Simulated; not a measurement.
**C3H11N3OW: single points with varied inputs**

Aim: run C3H11N3OW under a spread of inputs, and see what each costs and gives.

Method: the settings change from run to run; program: unnamed code, Gaussian basis.

### 1 The molecule

An earlier PBE0-D4 in a triple-zeta def2 set relaxation fixed the geometry. W takes a core potential in def2 sets; no spin-orbit term is included.

SMILES `C[N]=[W]([NH2])(=[O])[N](C)C`, 19 atoms, charge 0, spin multiplicity 1.

Atoms are counted from 1 here; the program's logs count them from 0.

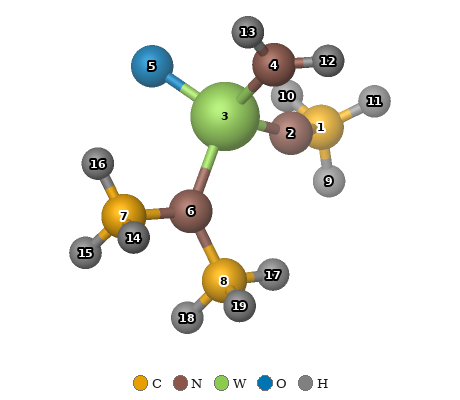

The structure; carbon amber, nitrogen brown, tungsten green, oxygen blue, hydrogen grey; atoms are numbered from 1 in the order of the file.

### 2 PBEsol/def2-mTZVPP

The input, in.yaml:

```yaml
crystal:
  periodic: [false, false, false]
  atoms:
    - {symbol: C, position_ang: [1.700583, -1.870190, -1.850052]}
    - {symbol: N, position_ang: [1.249409, -0.881046, -0.936831]}
    - {symbol: W, position_ang: [0.549743, 0.673228, -0.502984]}
    - {symbol: N, position_ang: [1.910805, 1.626539, 0.540746]}
    - {symbol: O, position_ang: [0.074257, 1.647719, -1.840180]}
    - {symbol: N, position_ang: [-1.029626, 0.270389, 0.567454]}
    - {symbol: C, position_ang: [-2.014671, 1.305269, 0.796842]}
    - {symbol: C, position_ang: [-1.365006, -0.976131, 1.211618]}
    - {symbol: H, position_ang: [1.165760, -2.812178, -1.684118]}
    - {symbol: H, position_ang: [1.552749, -1.572531, -2.893967]}
    - {symbol: H, position_ang: [2.766987, -2.070524, -1.698025]}
    - {symbol: H, position_ang: [2.731967, 1.204012, 0.941228]}
    - {symbol: H, position_ang: [1.941918, 2.631519, 0.616696]}
    - {symbol: H, position_ang: [-2.082524, 1.559532, 1.863041]}
    - {symbol: H, position_ang: [-3.007901, 0.977326, 0.462730]}
    - {symbol: H, position_ang: [-1.765514, 2.214827, 0.246115]}
    - {symbol: H, position_ang: [-0.621863, -1.736798, 0.977823]}
    - {symbol: H, position_ang: [-2.349448, -1.333165, 0.878930]}
    - {symbol: H, position_ang: [-1.407627, -0.857775, 2.302934]}
basis:
  gaussian: {orbitals: def2-mTZVPP}
hamiltonian: {xc: {name: PBEsol}}
output: {forces: true}
```

Command:

```sh
$ dft run in.yaml --threads 4 --pin off --events-out ev --progress --plain --max-ram 66560MiB --backend cpu
```

The log of the run, shortened:

```text
Functional definition: PBEsol
  name "PBEsol"
  cite "Perdew et al., Phys. Rev. Lett. 100, 136406 (2008) doi:10.1103/PhysRevLett.100.136406"
  cite "Perdew, Burke & Ernzerhof, Phys. Rev. Lett. 77, 3865 (1996) doi:10.1103/PhysRevLett.77.3865"
  parent pbesol
[...]
2145 factors; their error is unknown
[...]
mean field -11588.54263712 eV, -425.8710869177 hartree, gradient 2.7e-5 eV, S^2 0.000000; 0 other end points of the search recorded, 0 dependent functions left out
[...]
reference -11588.54268752 eV, -425.8710887701 hartree; 36, 36 occupied and 208, 208 virtual orbitals, 2145 factors
Total energy: -11588.54268752 eV, -425.8710887701 hartree
Atom 0 at     1.700583    -1.870190    -1.850052 Å, force    -0.121231     0.262586     0.139794 eV/Å
Atom 1 at     1.249409    -0.881046    -0.936831 Å, force     0.422516    -0.924935    -0.126639 eV/Å
Atom 2 at     0.549743     0.673228    -0.502984 Å, force    -0.030761     0.138877     0.911120 eV/Å
Atom 3 at     1.910805     1.626539     0.540746 Å, force    -0.159750    -0.100479    -0.057665 eV/Å
Atom 4 at     0.074257     1.647719    -1.840180 Å, force    -0.365086     0.736717    -1.016599 eV/Å
Atom 5 at    -1.029626     0.270389     0.567454 Å, force    -0.173630    -0.063495     0.075395 eV/Å
Atom 6 at    -2.014671     1.305269     0.796842 Å, force     0.159203    -0.165604    -0.022895 eV/Å
Atom 7 at    -1.365006    -0.976131     1.211618 Å, force     0.037548     0.213661    -0.089378 eV/Å
Atom 8 at     1.165760    -2.812178    -1.684118 Å, force    -0.169043    -0.319707     0.053099 eV/Å
Atom 9 at     1.552749    -1.572531    -2.893967 Å, force    -0.044737     0.085766    -0.361492 eV/Å
Atom 10 at     2.766987    -2.070524    -1.698025 Å, force     0.355639    -0.078390     0.050025 eV/Å
Atom 11 at     2.731967     1.204012     0.941228 Å, force     0.421345    -0.224023     0.197610 eV/Å
Atom 12 at     1.941918     2.631519     0.616696 Å, force     0.011982     0.507409     0.036164 eV/Å
Atom 13 at    -2.082524     1.559532     1.863041 Å, force    -0.022135     0.083688     0.359191 eV/Å
Atom 14 at    -3.007901     0.977326     0.462730 Å, force    -0.340500    -0.119870    -0.113298 eV/Å
Atom 15 at    -1.765514     2.214827     0.246115 Å, force     0.099785     0.302660    -0.197407 eV/Å
Atom 16 at    -0.621863    -1.736798     0.977823 Å, force     0.273357    -0.254803    -0.092787 eV/Å
Atom 17 at    -2.349448    -1.333165     0.878930 Å, force    -0.338415    -0.118241    -0.109070 eV/Å
Atom 18 at    -1.407627    -0.857775     2.302934 Å, force    -0.016086     0.038182     0.364831 eV/Å
Dipole moment:     0.070321    -0.247146     0.534893 e Å
```

Run time: 3.5 s. Hardware: 4 threads of AMD EPYC 7R13, shared host; peak memory 0.4 GiB.

Largest force 1.307 eV/Å, dipole 2.85 D.

### 3 revPBE/def2-TZVPD

This run has atoms shaken by 0.03 Å, density fitting with def2-universal-jkfit, a point charge of 1.00 e beside it.

The input, in.yaml:

```yaml
crystal:
  periodic: [false, false, false]
  atoms:
    - {symbol: C, position_ang: [1.711420, -1.888806, -1.849216]}
    - {symbol: N, position_ang: [1.267931, -0.911724, -0.946536]}
    - {symbol: W, position_ang: [0.563745, 0.699838, -0.533493]}
    - {symbol: N, position_ang: [1.931799, 1.637548, 0.569895]}
    - {symbol: O, position_ang: [0.028810, 1.656895, -1.834090]}
    - {symbol: N, position_ang: [-1.020191, 0.301401, 0.565789]}
    - {symbol: C, position_ang: [-2.054240, 1.314242, 0.788011]}
    - {symbol: C, position_ang: [-1.356582, -0.977291, 1.192919]}
    - {symbol: H, position_ang: [1.167492, -2.820949, -1.697181]}
    - {symbol: H, position_ang: [1.516556, -1.599871, -2.930202]}
    - {symbol: H, position_ang: [2.732698, -2.124564, -1.706733]}
    - {symbol: H, position_ang: [2.745882, 1.232355, 0.904578]}
    - {symbol: H, position_ang: [1.909790, 2.598989, 0.586922]}
    - {symbol: H, position_ang: [-2.119585, 1.507331, 1.844392]}
    - {symbol: H, position_ang: [-3.040269, 0.957975, 0.491562]}
    - {symbol: H, position_ang: [-1.800336, 2.268250, 0.250324]}
    - {symbol: H, position_ang: [-0.699038, -1.722105, 0.952877]}
    - {symbol: H, position_ang: [-2.357123, -1.269629, 0.876460]}
    - {symbol: H, position_ang: [-1.436061, -0.854639, 2.324665]}
basis:
  gaussian: {orbitals: def2-TZVPD, fitting: {mean_field: def2-universal-jkfit}, point_charges: [{charge: 1.00, position_ang: [5.502, -0.364, 0.732]}]}
hamiltonian: {xc: {name: revPBE}}
output: {forces: true}
```

Command:

```sh
$ dft run in.yaml --threads 4 --pin off --events-out ev --progress --plain --max-ram 66560MiB --backend cuda --devices 0, --max-vram 37GiB
```

The log of the run, shortened:

```text
Functional definition: revPBE
  name "revPBE"
  cite "Zhang & Yang, Phys. Rev. Lett. 80, 890 (1998) doi:10.1103/PhysRevLett.80.890"
  cite "Perdew, Burke & Ernzerhof, Phys. Rev. Lett. 77, 3865 (1996) doi:10.1103/PhysRevLett.77.3865"
[...]
958 factors; integrals over basis functions are off by at most 8.8e-1 eV
[...]
mean field -11640.01257304 eV, -427.7625721754 hartree, gradient 6.1e-5 eV, S^2 0.000000; 0 other end points of the search recorded, 0 dependent functions left out
[...]
reference -11640.01267449 eV, -427.7625759035 hartree; 36, 36 occupied and 368, 368 virtual orbitals, 958 factors
Total energy: -11640.01267449 eV, -427.7625759035 hartree
Atom 0 at     1.711420    -1.888806    -1.849216 Å, force    -1.615746     0.092884    -1.782940 eV/Å
Atom 1 at     1.267931    -0.911724    -0.946536 Å, force    -0.109811     1.343802     0.880813 eV/Å
[...]
Atom 9 at     1.516556    -1.599871    -2.930202 Å, force     0.387309    -0.227328     0.709152 eV/Å
Atom 10 at     2.732698    -2.124564    -1.706733 Å, force     1.687000    -0.276492     0.060400 eV/Å
Atom 11 at     2.745882     1.232355     0.904578 Å, force     1.798276    -0.659350     0.960208 eV/Å
Atom 12 at     1.909790     2.598989     0.586922 Å, force     0.279771     2.881263     0.301575 eV/Å
Atom 13 at    -2.119585     1.507331     1.844392 Å, force    -0.020167     0.421066     0.953486 eV/Å
Atom 14 at    -3.040269     0.957975     0.491562 Å, force    -0.357732    -0.124671    -0.432373 eV/Å
Atom 15 at    -1.800336     2.268250     0.250324 Å, force    -0.324795    -0.641717     0.359635 eV/Å
Atom 16 at    -0.699038    -1.722105     0.952877 Å, force     2.006841    -2.010348    -0.622839 eV/Å
Atom 17 at    -2.357123    -1.269629     0.876460 Å, force    -0.472945    -0.249307    -0.207888 eV/Å
Atom 18 at    -1.436061    -0.854639     2.324665 Å, force     0.261885    -0.161180    -0.873489 eV/Å
Dipole moment:    -0.524703    -0.131525     0.409712 e Å
```

It took 4.7 s on 1 × H100 (card shared with other runs) with 4 threads of AMD EPYC 7R13, shared host; peak host memory 0.83 GiB.

Largest force 3.546 eV/Å, dipole 3.26 D.

### 4 wPBEh/ANO-RCC-VTZP

The input, in.yaml:

```yaml
crystal:
  periodic: [false, false, false]
  atoms:
    - {symbol: C, position_ang: [1.700583, -1.870190, -1.850052]}
    - {symbol: N, position_ang: [1.249409, -0.881046, -0.936831]}
    - {symbol: W, position_ang: [0.549743, 0.673228, -0.502984]}
    - {symbol: N, position_ang: [1.910805, 1.626539, 0.540746]}
    - {symbol: O, position_ang: [0.074257, 1.647719, -1.840180]}
    - {symbol: N, position_ang: [-1.029626, 0.270389, 0.567454]}
    - {symbol: C, position_ang: [-2.014671, 1.305269, 0.796842]}
    - {symbol: C, position_ang: [-1.365006, -0.976131, 1.211618]}
    - {symbol: H, position_ang: [1.165760, -2.812178, -1.684118]}
    - {symbol: H, position_ang: [1.552749, -1.572531, -2.893967]}
    - {symbol: H, position_ang: [2.766987, -2.070524, -1.698025]}
    - {symbol: H, position_ang: [2.731967, 1.204012, 0.941228]}
    - {symbol: H, position_ang: [1.941918, 2.631519, 0.616696]}
    - {symbol: H, position_ang: [-2.082524, 1.559532, 1.863041]}
    - {symbol: H, position_ang: [-3.007901, 0.977326, 0.462730]}
    - {symbol: H, position_ang: [-1.765514, 2.214827, 0.246115]}
    - {symbol: H, position_ang: [-0.621863, -1.736798, 0.977823]}
    - {symbol: H, position_ang: [-2.349448, -1.333165, 0.878930]}
    - {symbol: H, position_ang: [-1.407627, -0.857775, 2.302934]}
basis:
  gaussian: {orbitals: ANO-RCC-VTZP}
hamiltonian: {xc: {name: wPBEh}}
```

Launched as before.

The log of the run, shortened:

```text
Functional definition: wPBEh
  name "wPBEh"
  cite "Heyd, Scuseria & Ernzerhof, J. Chem. Phys. 118, 8207 (2003) doi:10.1063/1.1564060"
  cite "Krukau, Vydrov, Izmaylov & Scuseria, J. Chem. Phys. 125, 224106 (2006) doi:10.1063/1.2404663"
  cite "Heyd & Scuseria, J. Chem. Phys. 120, 7274 (2004) doi:10.1063/1.1668634"
  cite "Ernzerhof & Perdew, J. Chem. Phys. 109, 3313 (1998) doi:10.1063/1.476928"
  cite "Perdew, Burke & Ernzerhof, Phys. Rev. Lett. 77, 3865 (1996) doi:10.1103/PhysRevLett.77.3865"
  parent pbe
[...]
3496 factors; their error is unknown
208 factors; integrals over basis functions are off by at most 6.9e-7 eV
[...]
mean field -449139.13463111 eV, -16505.5587602534 hartree, gradient 8.1e-5 eV, S^2 0.000000; 0 other end points of the search recorded, 0 dependent functions left out
reference -449139.13472173 eV, -16505.5587635836 hartree; 66, 66 occupied and 402, 402 virtual orbitals, 3496 factors
Total energy: -449139.13472173 eV, -16505.5587635836 hartree
Relativity: scalar
```

Wall time 17 s (1 × H100 (card shared with other runs) with 4 threads of AMD EPYC 7R13, shared host); peak host memory 1.6 GiB.

### 5 wB97M-V/def2-TZVPD

This run has a grid of angular degree 23, a point charge of -1.00 e beside it, relativity set to none, the search for lower states set to off.

in.yaml: that of step 4 with these lines changed.

```diff
@@ -23,3 +23,5 @@
 basis:
-  gaussian: {orbitals: ANO-RCC-VTZP}
-hamiltonian: {xc: {name: wPBEh}}
+  gaussian: {orbitals: def2-TZVPD, final_grid: {core_spheres: 8, valence_spheres: 7, degree: 23}, point_charges: [{charge: -1.00, position_ang: [5.739, 0.411, 0.156]}]}
+hamiltonian: {xc: {name: wB97M-V}, pseudopotentials: {relativity: none}}
+scf: {lower_state_search: off}
+output: {forces: true}
```

Launched as before.

The log of the run, shortened:

```text
Functional definition: wB97M-V
  name "wB97M-V"
  cite "Mardirossian & Head-Gordon, J. Chem. Phys. 144, 214110 (2016) doi:10.1063/1.4952647"
  cite "Becke, J. Chem. Phys. 107, 8554 (1997) doi:10.1063/1.475007"
  cite "Vydrov & Van Voorhis, J. Chem. Phys. 133, 244103 (2010) doi:10.1063/1.3521275"
  # Of w^i u^j: cxij and so on, Table III.
[...]
  gx(w, u) = 1 - cx + cx01*u + cx10*w
  gss(w, u) = css00 + css04*u^4 + css10*w + css20*w^2 + css43*w^4*u^3
  gos(w, u) = cos00 + cos10*w + (cos20 + cos21*u)*w^2 + (cos60 + cos61*u)*w^6
[...]
      + integral(e_c_pw_mod_opposite_spin*gos(b97_w_opposite, b97_u_opposite)) + vv10(b, c)
[...]
2190 factors; their error is unknown
772 factors; integrals over basis functions are off by at most 1.9e-5 eV
[...]
Atom 11 at     2.731967     1.204012     0.941228 Å, force     0.439222    -0.123059    -0.151016 eV/Å
Atom 12 at     1.941918     2.631519     0.616696 Å, force     0.072637     0.003458    -0.059912 eV/Å
Atom 13 at    -2.082524     1.559532     1.863041 Å, force    -0.016975     0.010492    -0.012604 eV/Å
Atom 14 at    -3.007901     0.977326     0.462730 Å, force    -0.007605     0.015062     0.010120 eV/Å
Atom 15 at    -1.765514     2.214827     0.246115 Å, force    -0.003840    -0.041159     0.027157 eV/Å
Atom 16 at    -0.621863    -1.736798     0.977823 Å, force    -0.025282     0.043423     0.014372 eV/Å
Atom 17 at    -2.349448    -1.333165     0.878930 Å, force    -0.001938    -0.009508     0.008206 eV/Å
Atom 18 at    -1.407627    -0.857775     2.302934 Å, force     0.000564    -0.020855    -0.013742 eV/Å
Dipole moment:     0.580557    -0.205718     0.582008 e Å
Checks for a lower state left out: stability, starts, cluster_reference, orbital_swaps, neighbouring_geometries, increment
```

Run time: 10 s. Hardware: 1 × H100 (card shared with other runs) with 4 threads of AMD EPYC 7R13, shared host; peak host memory 0.98 GiB.

Largest force 1.213 eV/Å, dipole 4.07 D.

### 6 BHLYP/def2-TZVPP

Set apart from the defaults: charge +1, multiplicity 2, D4 dispersion.

in.yaml: that of step 5 with these lines changed.

```diff
@@ -23,5 +23,6 @@
 basis:
-  gaussian: {orbitals: def2-TZVPD, final_grid: {core_spheres: 8, valence_spheres: 7, degree: 23}, point_charges: [{charge: -1.00, position_ang: [5.739, 0.411, 0.156]}]}
-hamiltonian: {xc: {name: wB97M-V}, pseudopotentials: {relativity: none}}
-scf: {lower_state_search: off}
+  gaussian: {orbitals: def2-TZVPP}
+total_charge: 1
+magnetization: {spin_polarized: true, initial_magnetization: 1}
+hamiltonian: {xc: {name: BHLYP}, dispersion: d4}
 output: {forces: true}
```

The command is unchanged.

The log of the run, shortened:

```text
Functional definition: BHLYP
  name "BHLYP"
  cite "Becke, J. Chem. Phys. 98, 1372 (1993) doi:10.1063/1.464304"
  cite "Becke, Phys. Rev. A 38, 3098 (1988) doi:10.1103/PhysRevA.38.3098"
  cite "Lee, Yang & Parr, Phys. Rev. B 37, 785 (1988) doi:10.1103/PhysRevB.37.785"
[...]
2470 factors; their error is unknown
[...]
mean field -11622.93968214 eV, -427.1351550070 hartree, gradient 5.7e-5 eV, S^2 0.786371; 4 other end points of the search recorded, 0 dependent functions left out
[...]
reference -11622.93991063 eV, -427.1351634041 hartree; 36, 35 occupied and 391, 392 virtual orbitals, 2470 factors
Total energy: -11623.53183699 eV, -427.1569162965 hartree
Atom 0 at     1.700583    -1.870190    -1.850052 Å, force     0.355135    -0.440687    -0.439885 eV/Å
Atom 1 at     1.249409    -0.881046    -0.936831 Å, force    -0.770302     0.935999     0.177269 eV/Å
[...]
Atom 9 at     1.552749    -1.572531    -2.893967 Å, force    -0.015644    -0.032784     0.409327 eV/Å
Atom 10 at     2.766987    -2.070524    -1.698025 Å, force    -0.387998     0.109461     0.025560 eV/Å
Atom 11 at     2.731967     1.204012     0.941228 Å, force    -0.139882     0.116271    -0.071144 eV/Å
Atom 12 at     1.941918     2.631519     0.616696 Å, force     0.072506    -0.190408    -0.106240 eV/Å
Atom 13 at    -2.082524     1.559532     1.863041 Å, force     0.121225    -0.334949    -0.327920 eV/Å
Atom 14 at    -3.007901     0.977326     0.462730 Å, force     0.439704    -0.061298     0.154415 eV/Å
Atom 15 at    -1.765514     2.214827     0.246115 Å, force    -0.036682    -0.345817     0.168764 eV/Å
Atom 16 at    -0.621863    -1.736798     0.977823 Å, force    -0.251555     0.305249     0.055421 eV/Å
Atom 17 at    -2.349448    -1.333165     0.878930 Å, force     0.332815     0.349248     0.047287 eV/Å
Atom 18 at    -1.407627    -0.857775     2.302934 Å, force    -0.061417     0.185614    -0.420744 eV/Å
Dipole moment:    -0.567178    -0.393707     1.155255 e Å
```

Run time: 16 s. Hardware: 1 × H100 (card shared with other runs) with 4 threads of AMD EPYC 7R13, shared host; peak host memory 1.1 GiB.

Largest force 4.910 eV/Å, ⟨S²⟩ 0.786.

### 7 wB97M-V/def2-mTZVPP

This run has density fitting with def2-universal-jkfit, high accuracy, the search for lower states set to full.

in.yaml: that of step 6 with these lines changed.

```diff
@@ -23,6 +23,6 @@
 basis:
-  gaussian: {orbitals: def2-TZVPP}
-total_charge: 1
-magnetization: {spin_polarized: true, initial_magnetization: 1}
-hamiltonian: {xc: {name: BHLYP}, dispersion: d4}
+  gaussian: {orbitals: def2-mTZVPP, fitting: {mean_field: def2-universal-jkfit}}
+hamiltonian: {xc: {name: wB97M-V}}
+accuracy: high
+scf: {lower_state_search: full}
 output: {forces: true}
```

Command:

```sh
$ dft run in.yaml --threads 4 --pin off --events-out ev --progress --plain --max-ram 66560MiB --backend cpu
```

The log of the run:

```text
Functional definition: wB97M-V
  name "wB97M-V"
  cite "Mardirossian & Head-Gordon, J. Chem. Phys. 144, 214110 (2016) doi:10.1063/1.4952647"
  cite "Becke, J. Chem. Phys. 107, 8554 (1997) doi:10.1063/1.475007"
  cite "Vydrov & Van Voorhis, J. Chem. Phys. 133, 244103 (2010) doi:10.1063/1.3521275"
  # Of w^i u^j: cxij and so on, Table III.
  parameter omega = 0.3/bohr
  parameter cx = 0.15
  parameter cx01 = 1.007
  parameter cx10 = 0.259
  parameter css00 = 0.443
  parameter css04 = -1.437
  parameter css10 = -4.535
  parameter css20 = -3.390
  parameter css43 = 4.278
  parameter cos00 = 1.000
  parameter cos10 = 1.358
  parameter cos20 = 2.924
  parameter cos21 = -8.812
  parameter cos60 = -1.390
  parameter cos61 = 9.142
  parameter b = 6.0
  parameter c = 0.01
  gx(w, u) = 1 - cx + cx01*u + cx10*w
  gss(w, u) = css00 + css04*u^4 + css10*w + css20*w^2 + css43*w^4*u^3
  gos(w, u) = cos00 + cos10*w + (cos20 + cos21*u)*w^2 + (cos60 + cos61*u)*w^6
  exchange = spin_sum(e_x_unif_sr(omega)*gx(b97_w, b97_u_x)) + cx*exact_x_sr(omega) + exact_x_lr(omega)
  correlation = spin_sum(e_c_pw_mod_same_spin*gss(b97_w, b97_u_same))
      + integral(e_c_pw_mod_opposite_spin*gos(b97_w_opposite, b97_u_opposite)) + vv10(b, c)
958 factors; integrals over basis functions are off by at most 8.8e-1 eV
958 factors; integrals over basis functions are off by at most 1.9e-6 eV
mean field evaluation 1: about -11615.0364 eV, gradient 9.8e1 eV
mean field evaluation 2: about -11615.0398 eV, gradient 9.8e1 eV
mean field evaluation 4: about -11631.0162 eV, gradient 2.8e1 eV
mean field evaluation 8: about -11632.6079 eV, gradient 3.6e-1 eV
mean field evaluation 16: about -11632.6085 eV, gradient 1.3e-3 eV
mean field evaluation 32: about -11543.3932 eV, gradient 1.3e2 eV
mean field evaluation 64: about -11632.6085 eV, gradient 8.0e-8 eV
mean field evaluation 96: about -11632.6085 eV, gradient 6.4e-8 eV
mean field evaluation 128: about -11632.6085 eV, gradient 8.1e-8 eV
mean field -11632.60847025 eV, -427.4904764165 hartree, gradient 6.5e-8 eV, S^2 0.000000; 3 other end points of the search recorded, 0 dependent functions left out
the calculation of the forces begins
reference -11632.60847711 eV, -427.4904766686 hartree; 36, 36 occupied and 208, 208 virtual orbitals, 958 factors
Total energy: -11632.60847711 eV, -427.4904766686 hartree
Atom 0 at     1.700583    -1.870190    -1.850052 Å, force     0.146630    -0.333527    -0.347122 eV/Å
Atom 1 at     1.249409    -0.881046    -0.936831 Å, force    -0.036550     0.117611     0.261895 eV/Å
Atom 2 at     0.549743     0.673228    -0.502984 Å, force     0.002339    -0.259973     0.020204 eV/Å
Atom 3 at     1.910805     1.626539     0.540746 Å, force     0.157968     0.164204     0.158620 eV/Å
Atom 4 at     0.074257     1.647719    -1.840180 Å, force    -0.100934     0.210120    -0.267064 eV/Å
Atom 5 at    -1.029626     0.270389     0.567454 Å, force     0.103847     0.047741    -0.074789 eV/Å
Atom 6 at    -2.014671     1.305269     0.796842 Å, force    -0.255960     0.214987     0.074009 eV/Å
Atom 7 at    -1.365006    -0.976131     1.211618 Å, force    -0.108679    -0.282039     0.169369 eV/Å
Atom 8 at     1.165760    -2.812178    -1.684118 Å, force     0.022596     0.063622    -0.000080 eV/Å
Atom 9 at     1.552749    -1.572531    -2.893967 Å, force    -0.000994     0.000748     0.061110 eV/Å
Atom 10 at     2.766987    -2.070524    -1.698025 Å, force    -0.065087     0.023668     0.000204 eV/Å
Atom 11 at     2.731967     1.204012     0.941228 Å, force     0.032796    -0.010448     0.010101 eV/Å
Atom 12 at     1.941918     2.631519     0.616696 Å, force     0.021046     0.034372    -0.001383 eV/Å
Atom 13 at    -2.082524     1.559532     1.863041 Å, force     0.010648    -0.010729    -0.040719 eV/Å
Atom 14 at    -3.007901     0.977326     0.462730 Å, force     0.038343     0.010323     0.005233 eV/Å
Atom 15 at    -1.765514     2.214827     0.246115 Å, force    -0.002195    -0.019056     0.009003 eV/Å
Atom 16 at    -0.621863    -1.736798     0.977823 Å, force    -0.016473     0.015916     0.003007 eV/Å
Atom 17 at    -2.349448    -1.333165     0.878930 Å, force     0.041273     0.013558     0.004087 eV/Å
Atom 18 at    -1.407627    -0.857775     2.302934 Å, force     0.009385    -0.001097    -0.045685 eV/Å
Dipole moment:     0.084974    -0.247920     0.550504 e Å
```

Wall time 2.4 min (4 threads of AMD EPYC 7R13, shared host); peak memory 1.6 GiB.

Largest force 0.503 eV/Å, dipole 2.93 D.

[end of part 1 of 2]
